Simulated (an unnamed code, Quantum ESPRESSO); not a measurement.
# RbCl (Pm-3m): the LO frequency by hand

Aim: work out the LO frequency and the static dielectric constant of RbCl (Pm-3m) from one linear-response run, then check them.

Method: DFT LDA, scalar-relativistic, plane waves, GBRV ultrasoft pseudopotentials, in Quantum ESPRESSO 7.5.

### Step 1. The relaxed structure

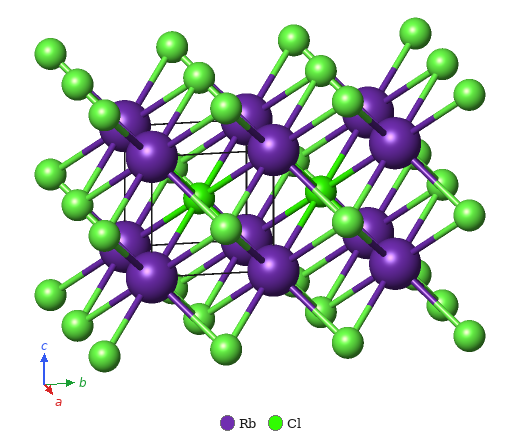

Start, viewed slightly off an axis; rubidium purple, chlorine green. 1×2×1 cells are drawn. Some periodic images of atoms are drawn too.

Structure file:

```xyz
2
Lattice="3.7829 0.0000 0.0000 0.0000 3.7829 0.0000 0.0000 0.0000 3.7829" Properties=species:S:1:pos:R:3 pbc="T T T"
Rb    0.0000    0.0000    0.0000
Cl    1.8915    1.8915    1.8915
```

This is the cell after its relaxation at this level of theory, not the database cell from which that began.

### Step 2. What the response run gave

A linear-response run on the relaxed cell, with the response to an electric field; only its zone-centre results are used. Cutoff 40 Ry, k mesh 6×6×6.

Output:

```text
[banners, grids, parts of the stress and lines that vanish by symmetry left out]
Program PHONON v.7.5
     Reading xml data from directory:

[...]
Exchange-correlation= PZ
                           (   1   1   0   0   0   0   0)
[...]
(   4 q-points):
[...]
kinetic-energy cut-off    =      40.0000  Ry
     charge density cut-off    =     240.0000  Ry
     convergence threshold     =      1.0E-18
[...]
Exchange-correlation= PZ
                           (   1   1   0   0   0   0   0)
[...]
q = (   0.0000000   0.0000000   0.0000000 )
     49 Sym.Ops. (with q -> -q+G )
     G cutoff =  310.6766  (  22983 G-vectors)     FFT grid: ( 36, 36, 36)
     G cutoff =  207.1178  (  12533 G-vectors)  smooth grid: ( 30, 30, 30)
     number of k points=    20
[...]
Mode symmetry, O_h (m-3m)  point group:
[...]
Dielectric constant
[...]
End of electric fields calculation
          Dielectric constant in cartesian axis
          (       2.913309732       0.000000000       0.000000000 )
          (       0.000000000       2.913309732       0.000000000 )
          (       0.000000000       0.000000000       2.913309732 )
          Effective charges (d Force / dE) in cartesian axis without acoustic sum rule applied (asr)
           atom    1  Rb    Mean Z*:        1.23314
      Ex  (        1.23314        0.00000        0.00000 )
      Ey  (        0.00000        1.23314        0.00000 )
      Ez  (        0.00000        0.00000        1.23314 )
           atom    2  Cl    Mean Z*:       -1.23685
      Ex  (       -1.23685        0.00000        0.00000 )
      Ey  (        0.00000       -1.23685        0.00000 )
      Ez  (        0.00000        0.00000       -1.23685 )
          Effective charges Sum: Mean:       -0.00370
[...]
Effective charges (d Force / dE) in cartesian axis with asr applied:
           atom    1  Rb    Mean Z*:        1.23500
[...]
atom    2  Cl    Mean Z*:       -1.23500
[...]
Representation #   1 modes #   1   2   3
[...]
End of self-consistent calculation
     Convergence has been achieved
     Representation #   2 modes #   4   5   6
[...]
End of self-consistent calculation
     Convergence has been achieved
[...]
Dielectric constant in cartesian axis
          (       2.913309732       0.000000000       0.000000000 )
          (       0.000000000       2.913309732       0.000000000 )
          (       0.000000000       0.000000000       2.913309732 )
          Effective charges (d Force / dE) in cartesian axis without acoustic sum rule applied (asr)
[...]
End of self-consistent calculation
     Convergence has been achieved
     Representation #   3 mode #   4
[...]
Convergence has been achieved
     Representation #   4 modes #   5   6
[...]
Convergence has been achieved
[...]
q = (    0.000000000   0.000000000  -0.500000000 )
[...]
freq (    1) =       1.813697 [THz] =      60.498410 [cm-1]
     freq (    2) =       1.813697 [THz] =      60.498410 [cm-1]
     freq (    3) =       3.144796 [THz] =     104.899108 [cm-1]
     freq (    4) =       3.144796 [THz] =     104.899108 [cm-1]
     freq (    5) =       3.395101 [THz] =     113.248365 [cm-1]
     freq (    6) =       5.029565 [THz] =     167.768219 [cm-1]
[...]
Mode symmetry, D_4h(4/mmm) point group:
     freq (   1-   2) =         60.5  [cm-1]   --> E_u  X_5' M_5'
     freq (   3-   4) =        104.9  [cm-1]   --> E_g  X_5  M_5
     freq (   5-   5) =        113.2  [cm-1]   --> A_2u X_4' M_4'
     freq (   6-   6) =        167.8  [cm-1]   --> A_1g X_1  M_1
[...]
Mode symmetry, D_4h(4/mmm) point group:
[...]
Representation #   1 mode #   1
[...]
Convergence has been achieved
     Representation #   2 mode #   2
[...]
Convergence has been achieved
     Representation #   3 modes #   3   4
[...]
Convergence has been achieved
     Representation #   4 modes #   5   6
[...]
Convergence has been achieved
[...]
q = (    0.000000000  -0.500000000  -0.500000000 )
[...]
freq (    1) =       1.662744 [THz] =      55.463155 [cm-1]
     freq (    2) =       2.365790 [THz] =      78.914275 [cm-1]
     freq (    3) =       2.365790 [THz] =      78.914275 [cm-1]
     freq (    4) =       2.870249 [THz] =      95.741191 [cm-1]
     freq (    5) =       4.467381 [THz] =     149.015782 [cm-1]
     freq (    6) =       4.467381 [THz] =     149.015782 [cm-1]
[...]
Mode symmetry, D_4h(4/mmm) point group:
     freq (   1-   1) =         55.5  [cm-1]   --> A_2u X_4' M_4'
     freq (   2-   3) =         78.9  [cm-1]   --> E_u  X_5' M_5'
     freq (   4-   4) =         95.7  [cm-1]   --> B_1u X_2' M_2'
     freq (   5-   6) =        149.0  [cm-1]   --> E_u  X_5' M_5'
[...]
Mode symmetry, O_h (m-3m)  point group:
[...]
Representation #   1 modes #   1   2   3
[...]
End of self-consistent calculation
     Convergence has been achieved
     Representation #   2 modes #   4   5   6
[...]
End of self-consistent calculation
     Convergence has been achieved
[...]
q = (   -0.500000000  -0.500000000  -0.500000000 )
[...]
freq (    1) =       2.589780 [THz] =      86.385764 [cm-1]
     freq (    2) =       2.589780 [THz] =      86.385764 [cm-1]
     freq (    3) =       2.589780 [THz] =      86.385764 [cm-1]
     freq (    4) =       4.332365 [THz] =     144.512140 [cm-1]
     freq (    5) =       4.332365 [THz] =     144.512140 [cm-1]
     freq (    6) =       4.332365 [THz] =     144.512140 [cm-1]
[...]
Mode symmetry, O_h (m-3m)  point group:
     freq (   1-   3) =         86.4  [cm-1]   --> T_1u G_15  G_4-
     freq (   4-   6) =        144.5  [cm-1]   --> T_2g G_25' G_5+

   JOB DONE.
```

| quantity | value |
| --- | --- |
| cell volume Ω (Å³) | 54.136 |
| mass of Rb (u) | 85.468 |
| mass of Cl (u) | 35.450 |
| Born charge of Rb, raw (e) | 1.233 |
| Born charge of Cl, raw (e) | -1.237 |
| ε∞ | 2.913 |
| ω(TO) after the sum rule (cm⁻¹) | 120.6 |

### Step 3. The calculation

The charges must sum to zero over the cell; taking off their mean, -0.002 e, leaves Z* = 1.235 e on Rb. In the polar mode Rb moves against Cl, so the reduced mass is μ = 85.47 × 35.45 / 120.92 = 25.057 u.

A longitudinal wave builds up a field that adds to the restoring force: ω(LO)² = ω(TO)² + 4π Z*² / (μ Ω ε∞), in Hartree atomic units. With μ = 45676 electron masses and Ω = 365.33 bohr³ the second term is 3.9423e-07 Ha², or 18990 cm⁻² (1 Ha = 219474.6 cm⁻¹).

So ω(LO) = √(14537 + 18990) = 183.1 cm⁻¹, and by the Lyddane-Sachs-Teller relation ε₀ = ε∞ (ω(LO)/ω(TO))² = 6.72.

### Step 4. Check against the program

The analysis program adds the same non-analytic term to the full matrix, here for q along (1 0 0).

Output:

```text
[banner, memory and clock lines left out]
Program DYNMAT v.7.5

     Reading Dynamical Matrix from file x.dyn1
     ...Force constants read
     ...epsilon and Z* read

     Polarizability (A^3 units)
     multiply by 0.610586 for Clausius-Mossotti correction
         8.242604    0.000000    0.000000
         0.000000    8.242604    0.000000
         0.000000    0.000000    8.242604

     IR activities are in (D/A)^2/amu units

# mode   [cm-1]    [THz]      IR
    1     -0.00   -0.0000    0.0000
    2     -0.00   -0.0000    0.0000
    3      0.00    0.0000    0.0000
    4    120.57    3.6145    1.4043
    5    120.57    3.6145    1.4043
    6    183.11    5.4894    1.4043
```

ε₀ comes from the program's run without a direction of q.

| quantity | by hand | program |
| --- | --- | --- |
| ω(LO) (cm⁻¹) | 183.1 | 183.1 |
| ε₀ | 6.72 | 6.72 |

### Step 5. What came out

```yaml
to_mode: 120.6 cm⁻¹
lo_mode: 183.1 cm⁻¹
static_dielectric_constant: 6.719
```

**Reading.** The LO mode of RbCl (Pm-3m) lies at 183 cm⁻¹, 63 cm⁻¹ above the TO mode; the formula meets the program within 0.1 cm⁻¹, as it must for a cubic crystal with one polar mode. ω(LO)² − ω(TO)² goes with Z*²/ε∞: an error of 5 % in ε∞ would move the LO mode by 2.5 cm⁻¹, and semilocal functionals tend to overestimate ε∞. These are harmonic values at zero temperature, at the volume of this functional, for the structure held cubic; stability elsewhere in the zone is no part of this calculation.

Measured cost of this study's runs, whether or not they are used above (LDA, RbCl, 2 atoms, k-mesh 6×6×6, cutoff 40 Ry), on shared hosts:

| program | run | q-mesh | hardware | runs | wall time |
| --- | --- | --- | --- | --- | --- |
| Quantum ESPRESSO's pw.x | SCF | – | 4 MPI ranks of Arm Neoverse V1 | 1 | 3.2 s |
| Quantum ESPRESSO's ph.x | phonons by linear response | 2×2×2 | 4 MPI ranks of Arm Neoverse V1 | 1 | 2.5 min |
| Quantum ESPRESSO's dynmat.x | zone-centre modes, IR and Raman | – | 1 thread of Arm Neoverse V1 | 2 | 0.47 s each |

Each time is that of one step. Some steps read the files of earlier runs, which need not all be listed here.

[Host names and launcher messages were left out of these logs when they were recorded.]

[Logs are printed without paths, hosts, clocks, repeated set-up lines and the standing remarks that a program may print on its own settings, such as how far it seeks lower states.]

[Hosts, paths, dates, database ids (printed as entryN), source tags and the programs' standing remarks are cut or masked in the printed files.]
